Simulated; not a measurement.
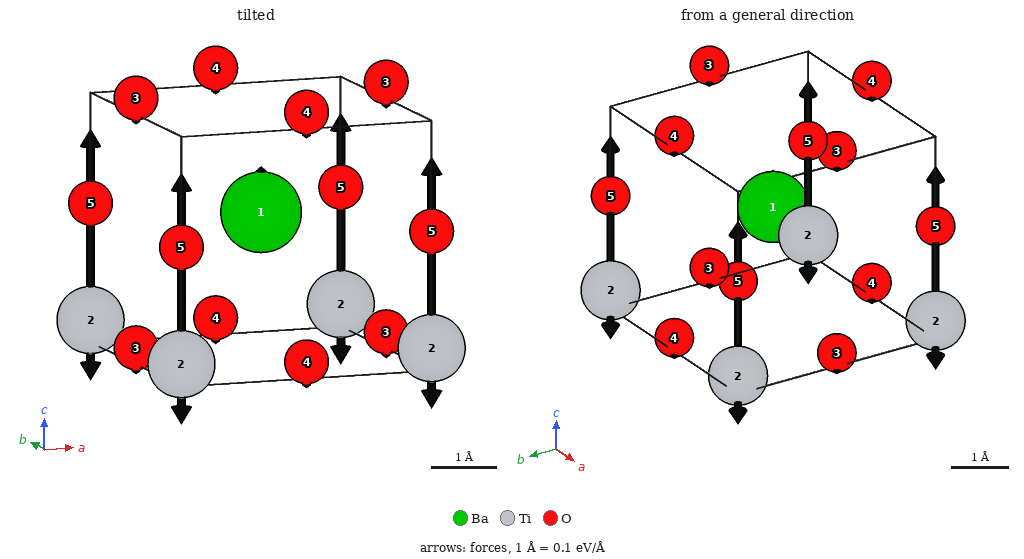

Spheres-only drawing of the structure, looking slightly off an axis and from a general direction. The edges of the simulation cell are marked. The arrows are the computed forces on the atoms.

System: BaTiO3. Computational set-up: DFT, HSE06, plane waves, PAW, a kinetic-energy cutoff of 420 eV, k-grid 4×4×4, no spin polarisation.

Are the atoms in equilibrium?

Answer. No. The atoms still feel forces of up to about 0.25 eV/Å, far above a usual threshold of 0.01 to 0.03 eV/Å.

Origin of the cell: a structure listed in the Materials Project. The cell was then strained or its atoms displaced on purpose. An electronic-structure calculation with the program was run on it.

Run time: the HSE06 single point behind this (5 atoms in its input) needed 23 s (wall time) on one NVIDIA H100 GPU, with 2 threads of AMD EPYC 7R13 (Zen 3). The host was shared, so the time is rough. The program was a development build.
